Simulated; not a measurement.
**Run report: Ba, single-point calculation**

Ba (Cmmm, 1 atom in the cell), computed with DFT, PBE, all-electron LAPW, scalar-relativistic, no spin polarisation.

The structure derives from an entry of the Crystallography Open Database. It belongs to a series of runs on one base structure; here: all sphere radii typed as 1.173 A. Figures and captions count atoms from 1; the log counts them from 0 in places.

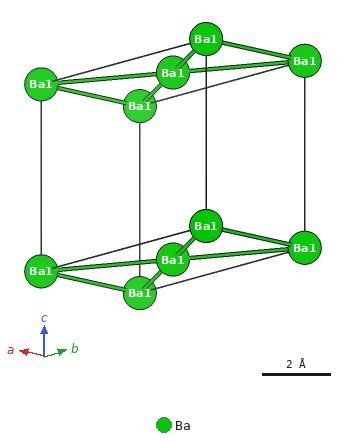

**Figure 1.** The structure as given in the input (ball-and-stick view of the cell 2 times as large as that of the calculation, set on its symmetry axes, seen at an oblique angle; atoms are numbered from 1 in the order of the input). An atom can appear more than once, as a periodic image.

The input
```yaml
crystal:
  lattice:
    - [1.955, -3.65, 0.0]
    - [1.955, 3.65, 0.0]
    - [0.0, 0.0, 5.7]
  atoms:
    - { symbol: Ba, position: [0.0, 0.0, 0.0] }
kpoints:
  mp_grid: { grid: [11, 11, 7] }
scf:
  occupations: { method: fermi_dirac, width: 0.03 }
hamiltonian:
  xc: pbe
  pseudopotentials:
    kind: all_electron
    lapw: { basis_error: 0.00025, muffin_tin_radii: { Ba: 1.173 } }
output:
  forces: true
  stress: true
  eigenvalues: true
```

Command:
```bash
dft run input.yaml --threads 1 --pin off --max-ram 2048MiB --backend cpu --events-out ev --progress --plain --runs-dir out
```

What the program printed
```
LAPW: plane waves up to 10.626 Å⁻¹, error target 2.5e-4 eV per atom; small_component_spin mean_spin; Ba in spheres of 1.173 Å, 28 of its electrons in bands, Dirac shells [] (how accurate: hamiltonian.pseudopotentials.lapw.basis_error, Limitations)
Engine: dft, x86_64-unknown-linux-gnu
Pseudopotentials: kind: all_electron
Pseudopotential: Ba, LAPW, valence charge 28, lapw/all_electron/scalar/gaussian/Ba, Koelling and Harmon's equation, gaussian nucleus
Functional definition: PBE
  parameter kappa = 0.804
  parameter beta = 0.06672455060314922
  exchange = pbe_x(kappa = kappa, mu = beta*pi^2/3)
  correlation = pbe_c(beta = beta)
Crystal: 1 atoms, lattice volume = 81.348 Å³
Basis set: ecut = 430.17633391835864 eV, 1641 PW (Γ), FFT grids on a1+a2, a2, a3, exchange–correlation at level 2
Bands: 18, of which v1, the nominal top of the filled ones, is band 14 counted from 1 (13 counted from 0)
Symmetry: 8 space group operations
Space group: Cmmm (ITA 65), of the structure as read, at distance tolerance 4.3e-5 Å
k-points: 144 of 847
Non-local potential: Ba, projectors of the file, none
Initial density: superposition of atomic densities (neutral atoms: chi_scale 0, normalization atom)
Initial wavefunctions: plane waves of lowest kinetic energy (no species holds an atomic orbital)
Functional: x = pbe(κ = 0.804, μ = 0.2195149727645171), c = pbe(β = 0.06672455060314922)
iter 1 solved again at ethr=3.34e-3 eV; its pass at ethr=1.00e-1 eV (dr2=9.37e-1 eV) is discarded
SCF iter   1: F=—  HF=-221371.897604 eV  |F-HF|=—  |Δ(HF+E_count)|=         —  Δρ=1.47e-2  dr2=9.38e-1  ethr=3.34e-3  ⟨swp⟩=2.1  Hψ=17925  notcnv=0
preconditioner: auto → LDOS  [metal: Δε(μ)=0.016 eV  Ē_g=2.315 eV  σ=0.030 eV  W_gap=0.13  n_scr=22 (ndim 8)  ℏωp=5.8 eV  f_vac=0.216  D(μ)=2.06/eV (n_scr^D=20)  β→1.0]
iter 2 solved again at ethr=8.41e-5 eV; its pass at ethr=3.34e-3 eV (dr2=2.36e-2 eV) is discarded
SCF iter   2: F=—  HF=-221371.657274 eV  |F-HF|=—  |Δ(HF+E_count)|=   2.40e-1  Δρ=5.45e-3  dr2=2.36e-2  ethr=8.41e-5  ⟨swp⟩=2.1  Hψ=14890  notcnv=0  defer=5
SCF iter   3: F=—  HF=-221371.694112 eV  |F-HF|=—  |Δ(HF+E_count)|=         —  Δρ=8.19e-4  dr2=8.57e-4  ethr=8.41e-5  ⟨swp⟩=3.0  Hψ=9772  notcnv=0
the basis was enlarged: its passes take 162.9 KiB over the memory plan, 1 of 1 planned eigensolver slots
SCF iter   4: F=—  HF=-221371.694002 eV  |F-HF|=—  |Δ(HF+E_count)|=   1.10e-4  Δρ=3.01e-4  dr2=1.85e-4  ethr=3.06e-6  ⟨swp⟩=3.0  Hψ=8730  notcnv=0
SCF iter   5: F=—  HF=-221371.694017 eV  |F-HF|=—  |Δ(HF+E_count)|=   1.45e-5  Δρ=1.52e-4  dr2=3.76e-5  ethr=6.62e-7  ⟨swp⟩=2.7  Hψ=8283  notcnv=0
SCF iter   6: F=—  HF=-221371.694048 eV  |F-HF|=—  |Δ(HF+E_count)|=   3.16e-5  Δρ=4.78e-5  dr2=4.75e-6  ethr=1.34e-7  ⟨swp⟩=2.9  Hψ=8318  notcnv=0
SCF iter   7: F=—  HF=-221371.694051 eV  |F-HF|=—  |Δ(HF+E_count)|=   2.95e-6  Δρ=7.48e-6  dr2=1.17e-7  ethr=1.69e-8  ⟨swp⟩=3.0  Hψ=8335  notcnv=0
SCF iter   8: F=-221371.694051 eV  HF=-221371.694051 eV  |F-HF|=9.26e-9  |Δ(HF+E_count)|=   1.23e-7  Δρ=2.04e-6  dr2=5.52e-9  ethr=4.17e-10  ⟨swp⟩=3.2  Hψ=8437  notcnv=0
SCF 1 converged in 8 iterations: F = -221371.694051 eV  dr2 = 5.52e-9
```

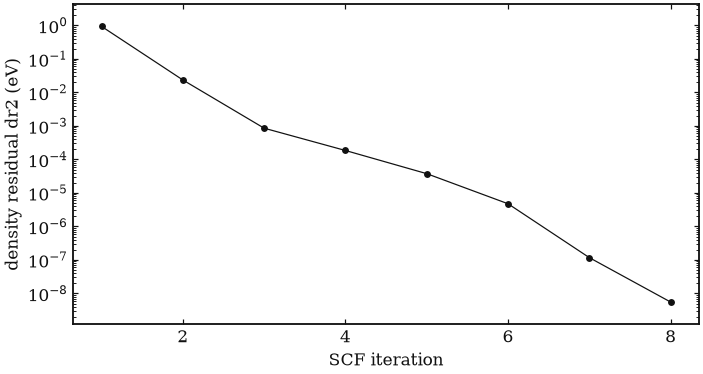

**Figure 2.** Convergence of the self-consistent field: density residual dr2 against the SCF iteration. The residual falls at every step.

```
SCF converged after 8 iterations
Free energy (F): -221371.694051 eV
Harris-Foulkes:  -221371.694051 eV  (|F-HF|=9.26e-9)
Internal energy: -221371.683928 eV  (E = F + TS)
E sigma→0 (E₀):  -221371.688990 eV
Entropy (-TS):   -0.010123 eV (-10.123 meV/atom)
Fermi energy:    5.388105 eV
--- Per-component energies (eV) ---
  E_band       = -2378.764756
  E_kinetic    = 235877.070901
  E_xc         = -5392.389423
  E_electrostatic = -451856.365407  (all electrons and nuclei)
  E_smearing   = -0.010123  (= −TS)
  E_closure    = 0.000000  (closes the sum)
  E_atoms      = -221370.400070  (free atoms, spherical and without spin; not in F)
  Σ components = -221371.694051   (vs F -221371.694051, Δ=0.00e0)
  Basis errors (estimates in eV, not in F): energy 1.3e-4 per atom: plane waves 1.3e-4 (7.9e-5 summed), levels above the bands 4.4e-47, relativity 2.9e-8, radial functions 3.8e-6, core shells 2.3e-8; eigenvalues (radial functions only) 4.0e-7; not estimated: angular momenta, meshes, grids; target (lapw.basis_error) 2.5e-4; muffin-tin radii Ba 1.173 Å
--- Forces (eV/Å), atoms counted from 1 ---
  atom   1  Ba    -0.00000000     0.00000000     0.00000000
  max |Σ_I F_I| component: 8.38e-30 eV/Å
--- Stress (GPa, compression-positive) ---
        2.613009       0.000000       0.000000
        0.000000       1.276198       0.000000
        0.000000       0.000000      -2.224924
  P = ⅓ Tr σ = 0.5548 GPa (5.548 kbar)
--- Band table (eV; the first three rows and the last of 144) ---
  k-point 0: bands = ["-233.6729", "-170.7930", "-170.7929", "-170.7874", "-79.5719", "-79.5712", "-79.5672", "-79.5624", "-79.5604", "-23.7303", "-8.9759", "-8.5106", "-8.4318", "3.0574", "5.3789", "6.8795", "7.8382", "8.3637"]
  k-point 1: bands = ["-233.6729", "-170.7930", "-170.7929", "-170.7874", "-79.5719", "-79.5712", "-79.5672", "-79.5624", "-79.5604", "-23.7302", "-8.9798", "-8.5105", "-8.4317", "3.1488", "5.3697", "6.8851", "7.8437", "8.1970"]
  k-point 2: bands = ["-233.6729", "-170.7930", "-170.7929", "-170.7874", "-79.5719", "-79.5712", "-79.5672", "-79.5624", "-79.5604", "-23.7300", "-8.9885", "-8.5102", "-8.4314", "3.3805", "5.3250", "6.8973", "7.8471", "7.8561"]
  k-point 143: bands = ["-233.6729", "-170.7930", "-170.7929", "-170.7874", "-79.5719", "-79.5712", "-79.5672", "-79.5624", "-79.5604", "-23.6632", "-9.2079", "-8.8894", "-8.5612", "4.8307", "5.2073", "7.6662", "7.8497", "8.7135"]
```

Summary

```json
{"quantity": "outcome", "value": "converged"}
{"quantity": "space group (tolerance 0.01 Å)", "value": "Cmmm (65)"}
{"quantity": "electrons in bands (core shells apart)", "value": "28"}
{"quantity": "free energy", "value": "−221371.6941 eV"}
{"quantity": "Fermi energy", "value": "5.388 eV"}
{"quantity": "pressure", "value": "0.55 GPa"}
{"quantity": "largest force (length of the vector)", "value": "under 0.001 eV/Å"}
{"quantity": "hardware", "value": "1 thread of AMD EPYC (Zen 3), 32 GiB of memory available, shared host"}
{"quantity": "wall time", "value": "1.9 min"}
{"quantity": "peak memory", "value": "0.9 GiB"}
```
